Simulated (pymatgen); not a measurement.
# X-ray and neutron powder patterns of EuCo₂Si₂

EuCo₂Si₂, tetragonal, space group I4/mmm (No. 139); a = 3.895 Å and c = 10.134 Å (computed by DFT). The two patterns below are simulations from the same structure, for X-rays of 0.7749 Å and neutrons of 1 Å (without magnetic scattering). The axis d doesn’t depend on the wavelength, so lines of the same planes stand at the same place.

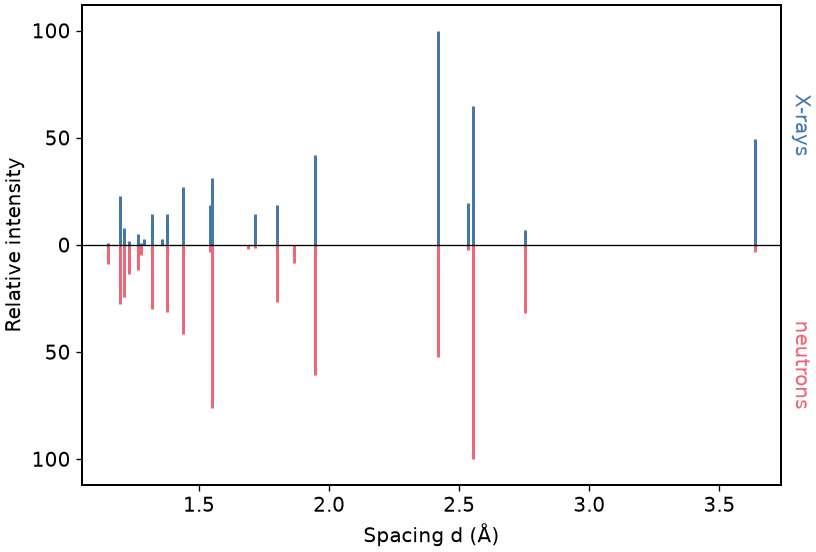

In the range that both cover, (112) (d = 2.420 Å) is the strongest line with X-rays and (103) (d = 2.552 Å) with neutrons. (213) goes from 31 % with X-rays to 76 % with neutrons. (112) goes from 100 % with X-rays to 52 % with neutrons. X-rays scatter from electrons, so Eu with 63 of them outweighs Si with 14, and the atoms' scattering falls off towards small d. Neutrons scatter from nuclei, without such a fall-off, and with scattering lengths that have nothing to do with the number of electrons: 7.2 fm for Eu, 2.5 fm for Co and 4.1 fm for Si. Both patterns are scaled to their strongest line in the range shown; lines under about 0.5 % are missing. The structure is taken as given: this run doesn't tell whether it is the form that the compound takes at room conditions.

What the underlying runs cost (pymatgen, EuCo2Si2), all on 1 thread of Arm Neoverse V1, shared host:

| run | wall time |
| --- | --- |
| X-ray powder pattern | 1.4 s |
| neutron powder pattern | 1.4 s |
